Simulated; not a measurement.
# Cr_Al (0) in a 216-atom cell of AlP (F-43m), part 2 of 2

How does the lattice of AlP (F-43m) respond to Cr_Al at charge 0, and which states lie at the filling edge? The model is a cell of 216 host atoms with 1 Al taken out and 1 Cr put in.

Plane-wave PAW DFT, PBE; relaxation and single points of a defect supercell.

So far: The starting structure; Relaxing the atoms, PBE.

### 2. Relaxing the atoms, PBE (continued)

Level of this step: plane-wave PAW DFT, PBE; relaxation of all atoms of a defect supercell.

Relaxation path:

```tsv
step	energy less that of the first step (eV)	largest force component (eV/Å)
1	0.0000	0.9899
2	-2.6143	0.3452
3	-2.7429	0.5925
4	-2.9024	0.0608
5	-2.9073	0.0259
6	-2.9077	0.0067
```

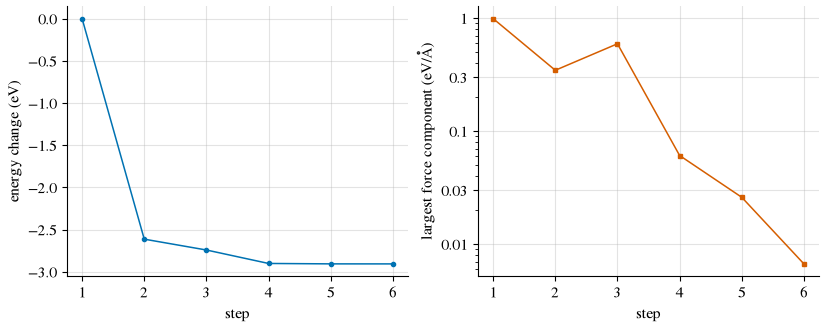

Energy and largest force along the relaxation.

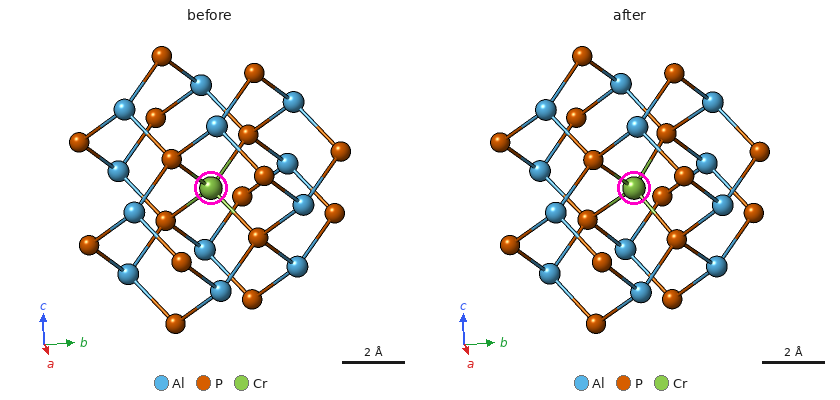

Before and after: the atoms that start within 5 Å of the centre. Cr116, which moves most, is ringed if it is among them.

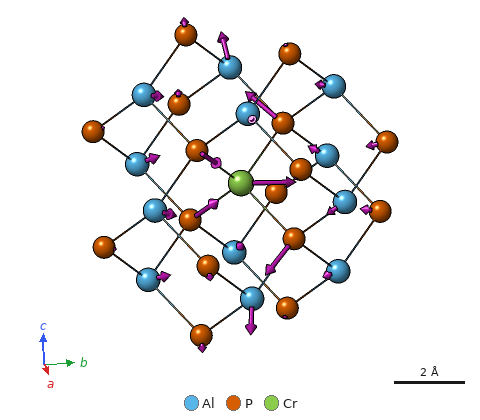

Displacements in the relaxation from the typed sites near the centre, exaggerated, the mean shift taken out; the longest in the cell stands for 0.09 Å.

The atoms that moved most (Å, from the sites as typed, ahead of the random displacement, the mean shift of all atoms taken out):

```tsv
atom	dx	dy	dz	length
Cr116	0.002	-0.002	-0.091	0.091
P118	-0.041	0.047	0.059	0.086
P112	0.043	-0.050	0.053	0.085
P109	0.049	0.044	-0.044	0.079
P119	-0.051	-0.041	-0.044	0.079
Al178	0.045	-0.047	0.008	0.066
Al114	-0.045	0.047	0.009	0.066
P182	0.031	-0.031	-0.005	0.044
```

The largest force component ends at 0.0067 eV/Å, within the tolerance of 0.01 eV/Å. The energy fell by 2.91 eV, counted from the randomly displaced start.

Neighbours of Cr116 at the end:

```tsv
atom	distance (Å)
P118	2.357
P112	2.358
P109	2.360
P119	2.360
Al209	3.811
Al137	3.812
Al131	3.818
Al139	3.818
Al186	3.873
Al106	3.874
```

### 3. Levels and charges at this geometry

This run also reports how far each state near the gap is spread, and the spin density at the nuclei.

q0_M3.point/input.yaml

```yaml
crystal:
  checkpoint: "../q0_M3.relax_smeared.run"
  host: checkpoint
basis:
  ecutwfc: 420
  xc_grid: 2
hamiltonian:
  xc: pbe
kpoints:
  mp_grid: { grid: [1, 1, 1] }
magnetization:
  spin_polarized: true
  initial_magnetization: 3
  spin_locking: { lock_magnetization: hard }
scf:
  occupations: { method: fermi_dirac, width: 0.01 }
  max_iter: 80
output:
  forces: true
  eigenvalues: true
  charged_corrections:
    epsilon: 8.12
    static_epsilon: 10.38
    defect_position: [0.5, 0.5, 0.666667]
  eigenstates: { localisation: true }
  populations: true
  efg: {}
  band_densities: [{ bands: [v1, v1] }, { bands: [c1, c1] }]
  write_density: true
  write_potential: true
  volumetric_format: npy
  elf: true
checkpoint:
  read: "../q0_M3.relax_smeared.run"
  write: "../q0_M3.point.run"
  compress: false
  write_wavefunctions: false
  write_every: 100000
```

The run is started by

```bash
$ dft run input.yaml --threads 4 --pin off --max-ram 18841MiB --backend cpu --events-out ev --progress --plain --runs-dir out
```

Numbers of over 12 decimals in the logs are rounded to 6 here.

Log:

```text
[...]
crystal.checkpoint: the structure is that of <dir>, a `relax` run, at its step 6: its result, under pbe at a charge of 0 e; 216 atoms read, 1 with a starting moment; crystal.structure_sha256 for this input is
[...]
Crystal: 216 atoms, lattice volume = 4509.852 Å³
Basis set: ecut = 420 eV, 88327 PW (Γ), exchange–correlation on 240×240×240 points (8 copies of the dense FFT grid, shifted against one another)
Bands: 655, of which v1, the nominal top of the filled ones, is band 438 counted from 1 (437 counted from 0)
Symmetry: 1 space group operations
[...]
k-points: 1
[...]
Stability of the state it starts from, as read at its close in the collinear treatment: not read negative (Ritz values of 1 − χ₀K, real part plus size of imaginary part, from 0.65 to 1.3, by its mixing steps under no symmetry); [...]
Starting moments: Σ|m| = 3 μB on 1 of 216 sites; this step starts from the density that it was given
[...]
SCF iter   1: F=—  HF=-142637.029758 eV  |F-HF|=—  |Δ(HF+E_count)|=         —  Δρ=2.73e-7 (↑2.73e-7 ↓1.20e-7)  dr2=1.10e-8  dr2_m=8.97e-10  M=3.000 μB ∫|m|=3.722 μB  β_m=0.30  ethr=3.92e-12  ⟨swp⟩=5.5  Hψ=3076  notcnv=0
[...]
spin=Collinear: Resta preconditioning applied to the charge; magnetization (m = ρ↑ − ρ↓) channel mixes plain (no charge-response kernel on spin).
SCF iter   2: F=-142637.029758 eV  HF=-142637.029758 eV  |F-HF|=2.30e-9  |Δ(HF+E_count)|=  5.53e-10  Δρ=1.86e-7 (↑1.86e-7 ↓1.23e-7)  dr2=4.18e-9  dr2_m=5.12e-10  M=3.000 μB ∫|m|=3.722 μB  ethr=1.26e-12  ⟨swp⟩=7.5  Hψ=5670  notcnv=0
SCF 1 converged in 2 iterations: F = -142637.029758 eV  dr2 = 4.18e-9
[...]
SCF converged after 2 iterations
[...]
Magnetization: 3.0000 μB (439.0000 up, 436.0000 down)
Absolute magnetization: 3.7270 μB (∫|ρ↑−ρ↓|, with the PAW one-centre terms)
[...]
Per-site moments (μB) at R_I (Å): [(-7.390936601829001e-6, 0.983542), (-7.988314764146299e-6, 0.983377), (-7.900550764898993e-6, 0.983523), [... 213 left out ...]
Free energy (F): -142637.029758 eV
[...]
Internal energy: -142637.029756 eV  (E = F + TS)
E sigma→0 (E₀):  -142637.029757 eV
Entropy (-TS):   -0.000001 eV (-0.000 meV/atom)
Fermi energy:    5.785552 (↑ 5.785552, ↓ 5.617289) eV
[...]
--- Forces (eV/Å), atoms counted from 1 ---
  atom   1  Al    -0.00071840    -0.00055450    -0.00047924
  atom   2  Al     0.00023800     0.00032658    -0.00055097
  [... 103 atoms left out ...]
  atom 106  Al    -0.00095420    -0.00039779     0.00063496
  atom 107  Al    -0.00006503    -0.00015460     0.00026733
  [... 1 atom left out ...]
  atom 109  P      0.00050974     0.00027644    -0.00170798
  [... 2 atoms left out ...]
  atom 112  P      0.00036983     0.00305961     0.00410914
  atom 113  Al    -0.00139923    -0.00054769    -0.00012929
  [... 1 atom left out ...]
  atom 115  Al    -0.00141025     0.00066669     0.00050655
  atom 116  Cr     0.00070433     0.00175237     0.00141767
  [... 1 atom left out ...]
  atom 118  P     -0.00185952    -0.00070105    -0.00088552
  atom 119  P     -0.00062482    -0.00668590    -0.00281315
  [... 65 atoms left out ...]
  atom 185  Al     0.00131556     0.00013865    -0.00002639
  [... 31 atoms left out ...]
  max |Σ_I F_I| component: 4.05e-6 eV/Å
--- PAW observables at the nuclei: V_zz in 10²¹ V/m², potentials from the cell's mean, atoms counted from 1 ---
  [... 210 lines on atoms farther from the defect left out ...]
  atom 106  Al V_zz =    -0.218798   η = 0.7244   by run symmetry: allowed
            electrostatic potential = -1226.553680 V   contact ρ = 10084.259405 e/Å³   contact ρ_s (e/Å³): all electrons +0.144961, valence +0.145337
  atom 107  Al V_zz =    +0.196069   η = 0.5401   by run symmetry: allowed
[...]
atom 109  P  V_zz =    -0.508890   η = 0.5055   by run symmetry: allowed
[...]
atom 112  P  V_zz =    -3.278176   η = 0.1681   by run symmetry: allowed
[...]
atom 113  Al V_zz =    +0.214236   η = 0.4321   by run symmetry: allowed
[...]
atom 115  Al V_zz =    +0.193055   η = 0.5044   by run symmetry: allowed
[...]
atom 116  Cr V_zz =    -6.565858   η = 0.9332   by run symmetry: allowed
[...]
atom 118  P  V_zz =    -3.200040   η = 0.1688   by run symmetry: allowed
[...]
atom 119  P  V_zz =    -0.521676   η = 0.4724   by run symmetry: allowed
[...]
atom 185  Al V_zz =    +0.215050   η = 0.4472   by run symmetry: allowed
[...]
--- Band table (eV) ---
[...]
--- Löwdin populations: 216 sites ---
  site symbol       q [e]    m [muB]
     0     Al      2.6018     0.0000
     1     Al      2.6020    -0.0000
  [... 103 atoms left out ...]
   105     Al      2.6180     0.0170
   106     Al      2.6149     0.0254
  [... 1 atom left out ...]
   108      P      5.3110    -0.1299
  [... 2 atoms left out ...]
   111      P      5.4194    -0.0169
   112     Al      2.6153     0.0259
  [... 1 atom left out ...]
   114     Al      2.6147     0.0257
   115     Cr     13.3221     3.0144
  [... 1 atom left out ...]
   117      P      5.4147    -0.0217
   118      P      5.3113    -0.1298
  [... 65 atoms left out ...]
   184     Al      2.6155     0.0256
  [... 31 atoms left out ...]
  spilling = 0.007351 (of n_electrons = 875.000000)
--- Band densities, each state counted as filled ---
  window                                       electrons  max residual (eV)  cut levels
  bands: [v1, v1]                    1.000000 + 1.000000             9.7e-6           0
  bands: [c1, c1]                    1.000000 + 1.000000             1.1e-5           0
```

Run time: 4 min. Hardware: 4 threads of Arm Neoverse V1, shared host; peak memory 12 GiB; 16 min of CPU time.

States next to the filling edge at the first k-point, on the run's own zero (eigenstates.tsv). The participation number counts the atoms that a state is spread over, of 216; bands count from 0.

```tsv
spin	band	energy (eV)	occupation	participation	largest share on	share
down	430	4.523	1.00	118.4	P135	0.02
down	431	4.523	1.00	122.6	P127	0.02
down	432	4.523	1.00	127.2	P88	0.02
down	433	4.801	1.00	162.7	P136	0.01
down	434	4.804	1.00	161.3	P46	0.01
down	435	4.806	1.00	163.0	P101	0.01
down	436	6.422	0.00	123.6	Cr116	0.06
down	437	6.438	0.00	162.9	Cr116	0.04
down	438	6.447	0.00	193.7	Cr116	0.02
down	439	6.782	0.00	3.0	Cr116	0.57
down	440	6.797	0.00	3.2	Cr116	0.55
up	433	4.740	1.00	8.3	Cr116	0.33
up	434	4.745	1.00	8.5	Cr116	0.33
up	435	4.785	1.00	152.6	Cr116	0.01
up	436	4.792	1.00	155.2	P102	0.01
up	437	4.796	1.00	93.9	Cr116	0.07
up	438	5.665	1.00	4.8	Cr116	0.43
up	439	5.907	0.00	4.5	Cr116	0.45
up	440	5.945	0.00	4.7	Cr116	0.44
up	441	6.482	0.00	196.0	Cr116	0.01
up	442	6.488	0.00	190.4	Cr116	0.02
up	443	6.494	0.00	183.0	Cr116	0.03
```

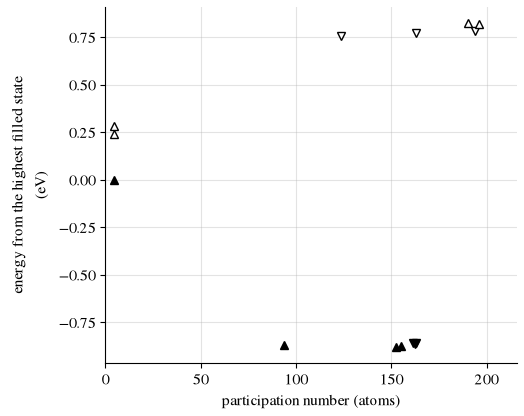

States next to the filling edge at the first k-point: energy against spread. Filled marks are occupied, open marks empty; triangles up and down are the spins.

Under PBE at the zone centre alone, the highest filled state is spin up, spread over 5 of 216 atoms, and the lowest empty one, 0.24 eV above it, is spin up, spread over 5 of 216 atoms.

Löwdin populations of the atoms near the centre, and their excess over far atoms of the same element, which can also hold differences between inequivalent host sites (the log counts sites from 0):

```tsv
atom	distance from the centre (Å)	electrons	excess
Cr116	0.09	13.322	-
P109	2.30	5.311	-0.028
P119	2.31	5.311	-0.028
P118	2.40	5.415	0.076
P112	2.41	5.419	0.080
Al113	3.86	2.615	0.014
Al185	3.86	2.615	0.014
Al107	3.87	2.615	0.013
```

The largest moments in the atoms' spheres: Cr116 2.52, P109 -0.05, P119 -0.05, P118 -0.02, P112 -0.02, Al115 0.01 μB.

Contact couplings A = (2/3) μ0 ge μB gN μN ρs / (2S h), for each element's most abundant magnetic isotope:

```tsv
atom	isotope	distance from the centre (Å)	contact spin density (e/Å³)	A (MHz)
P109	31P	2.30	-0.522	-46.7
P119	31P	2.31	-0.521	-46.6
P118	31P	2.40	-0.279	-25.0
P112	31P	2.41	-0.271	-24.3
Cr116	53Cr	0.09	-1.23	15.4
Al113	27Al	3.86	0.251	14.4
Al115	27Al	3.87	0.249	14.4
Al185	27Al	3.86	0.247	14.2
Al107	27Al	3.87	0.246	14.2
Al114	27Al	3.96	0.198	11.4
```

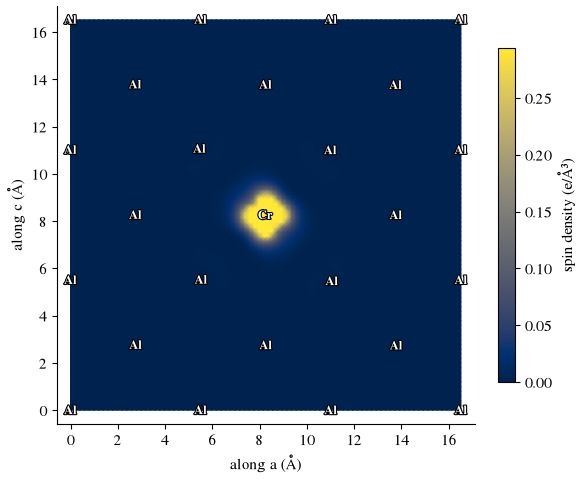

Spin density in the ac plane at fractional y = 0.500, through the centre, with atoms of Al and Cr within 0.45 Å of it.

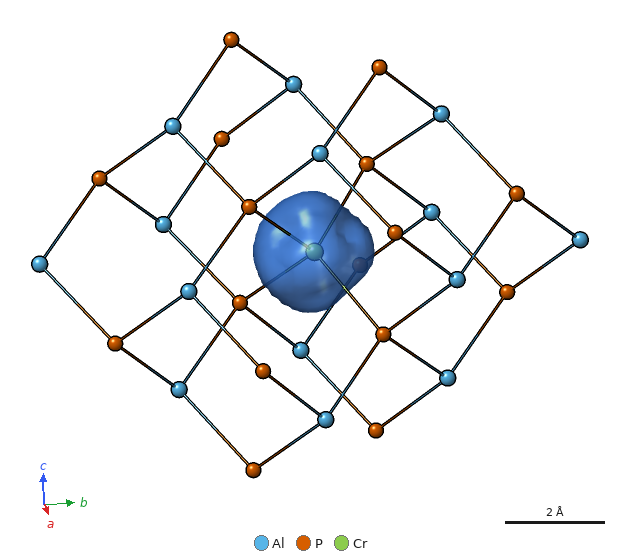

Surface of spin density = 0.072 e/Å³, which holds about 70 % of the integral of its size. Atoms within 5.5 Å of the centre are drawn.

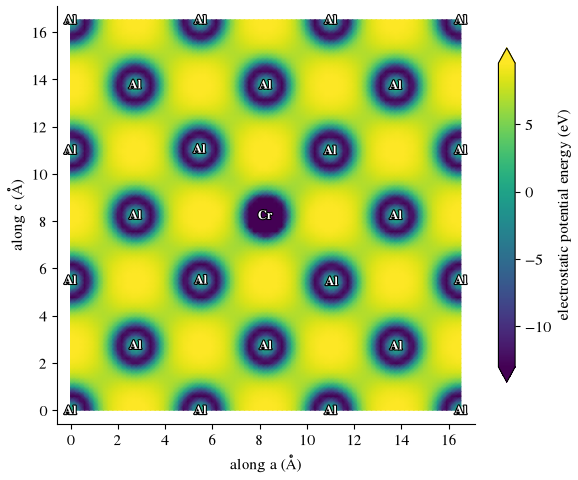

Electrostatic potential energy in the ac plane at fractional y = 0.500, through the centre, with atoms of Al and Cr within 0.45 Å of it. With pseudopotentials it is smooth inside the atoms' cores, unlike the true potential.

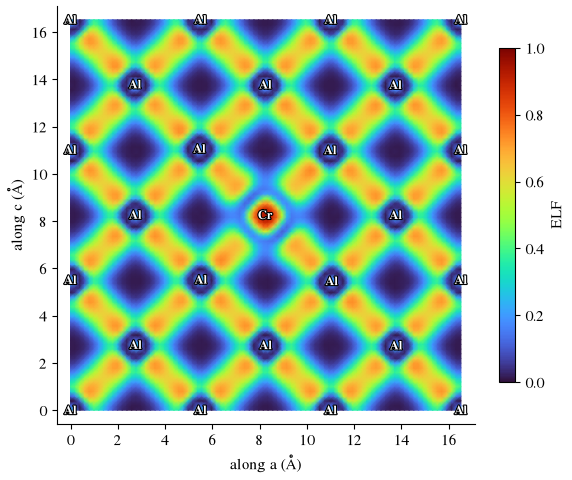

ELF in the ac plane at fractional y = 0.500, through the centre, with atoms of Al and Cr within 0.45 Å of it. It is the smooth field of the valence electrons, not physical close to the nuclei.

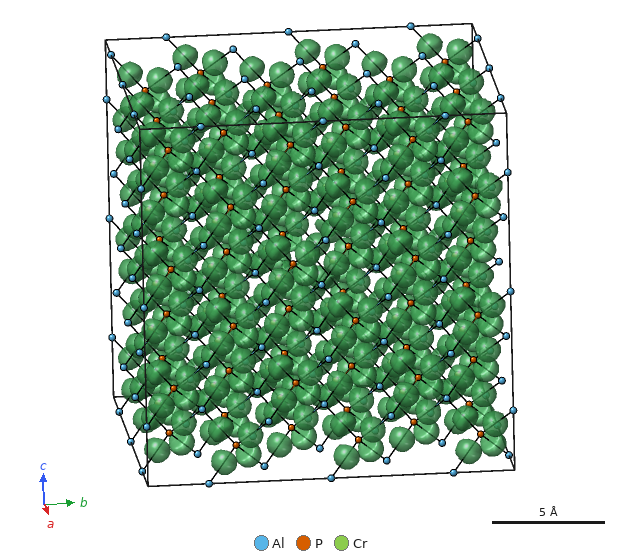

Surface of ELF = 0.85.

From the caveats of place-levels on the PBE run of this state at the zone centre alone, each cut to its opening words:

- charge 0 (3 μB): its only k-point is the zone centre, where a defect's energies can be off by tenths of an eV or more
- charge 0 (3 μB): flagged: stability check not made

### 4. Results

* charge: 0
* total moment: 3.00 μB, locked in the input
* energy gained in the first finished relaxation of this state as set up: 2.91 eV, from the randomly displaced start
* largest displacement from the ideal sites: 0.09 Å
* neighbours of Cr116: P 2.36, P 2.36, P 2.36, P 2.36, Al 3.81, Al 3.81, Al 3.82, Al 3.82 Å
* move of Cr116 off its site: 0.09 Å
* highest filled state at the first k-point: spin up, spread over 5 of 216 atoms
* lowest empty state at the first k-point: 0.24 eV above it, spin up, spread over 5 of 216 atoms
* largest moment in an atom's sphere: 2.52 μB on Cr116
* largest contact hyperfine coupling: -47 MHz (31P, P109)

**Reading.** At charge 0 the cell relaxes by 2.91 eV from its start (a figure that depends in part on that start) in its first finished relaxation; after the last one (PBE) atoms stand up to 0.09 Å from the ideal sites; at the first k-point the highest filled state is spread over 5 of 216 atoms and the lowest empty one lies 0.24 eV above it. place-levels (PBE) holds charge 0 at 3 μB. The energy fell by 2.908 eV from the randomly displaced start; against the sites as typed, Cr116 ends farthest off, by 0.09 Å, once the mean shift is taken out. Limits: PBE makes the gap too small and tends to spread out bound carriers.

[Logs are printed without paths, hosts, clocks, repeated set-up lines and the standing remarks that a program may print on its own settings, such as how far it seeks lower states.]

[Hosts, paths, dates, database ids (printed as entryN), source tags and the programs' standing remarks are cut or masked in the printed files.]

[A defect's name tells the site on which it was built; relaxed atoms can leave that site.]

[For some hosts the program warned that the k-mesh of the response run may be too coarse for force constants and the static dielectric constant; such warnings are not shown here.]
